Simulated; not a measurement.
ZnS (F-43m): refractive index against wavelength

The refractive index of ZnS (F-43m) below the direct gap (2.11 eV on the mesh) is read from one computed spectrum, n = √(Re ε).

The structure is cubic, space group F-43m (No. 216). Conventional cell: a = 5.404 Å, b = 5.404 Å, c = 5.404 Å, α = 90.00°, β = 90.00°, γ = 90.00°. Zn on site c has 4 S at 2.34 Å as nearest neighbours. S on site a is surrounded by 4 Zn at 2.34 Å.

Method: PBE, independent particles, k-mesh 10×10×10 with interpolation inside its cells, Gaussian parameter 0.1 eV.

Launch of the response step: `dft run input.yaml --threads 4 --pin off --max-ram 8192MiB --backend cpu --events-out ev --progress --plain --runs-dir out`. The run took 6 s, on 4 threads of Arm Neoverse V2 (shared host).

| wavelength (nm) | photon energy E (eV) | n |
| --- | --- | --- |
| 3000 | 0.413 | 2.5171 |
| 2000 | 0.620 | 2.5248 |
| 1550 | 0.800 | 2.5344 |
| 1310 | 0.946 | 2.5443 |
| 1064 | 1.165 | ? |
| 850 | 1.459 | 2.5973 |

In the single-oscillator model n² − 1 = E₀E_d/(E₀² − E²), so 1/(n² − 1) = E₀/E_d − E²/(E₀E_d) is linear in E².

Working, on the rows shown:

| x = E² (eV²) | y = 1/(n² − 1) |
| --- | --- |
| 0.170801 | 0.187414 |
| 0.384302 | 0.18606 |
| 0.639837 | 0.184394 |
| 0.895757 | 0.1827 |
| 2.12762 | 0.174035 |

Means: x̄ = 0.84366, ȳ = 0.18292. Σ(x − x̄)(y − ȳ) = -0.01619, Σ(x − x̄)² = 2.357. Slope = -0.01619 / 2.357 = -0.006868; intercept = ȳ − slope · x̄ = 0.18871. Turned back into n, the line misses the rows shown by at most 0.00081.

Question: Fill in the last column of the withheld row.

Answer: At x = 1.3578 the line gives y = 0.17939, that is 2.5641. The run gave 2.5630, so the interpolation is off by 0.0011, 1.3 % of the range in the table.

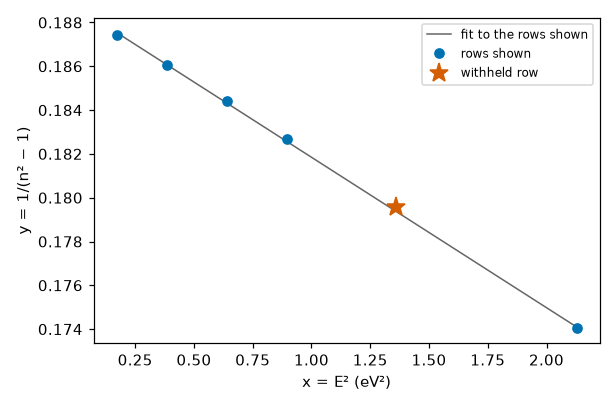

Refitted with all rows, the slope is -0.006839 and the intercept 0.18872. These give E₀ = √(intercept/−slope) = 5.25 eV and E_d = E₀/intercept = 27.8 eV; E₀ is 2.5 times the direct gap. The electronic limit at long wavelengths, without lattice vibrations, is n = √(1 + 1/intercept) = 2.510. The cell comes from an older database entry, whose edges can be off by a per cent or so. Excitons are left out and so are local fields; PBE gaps are as a rule too small.
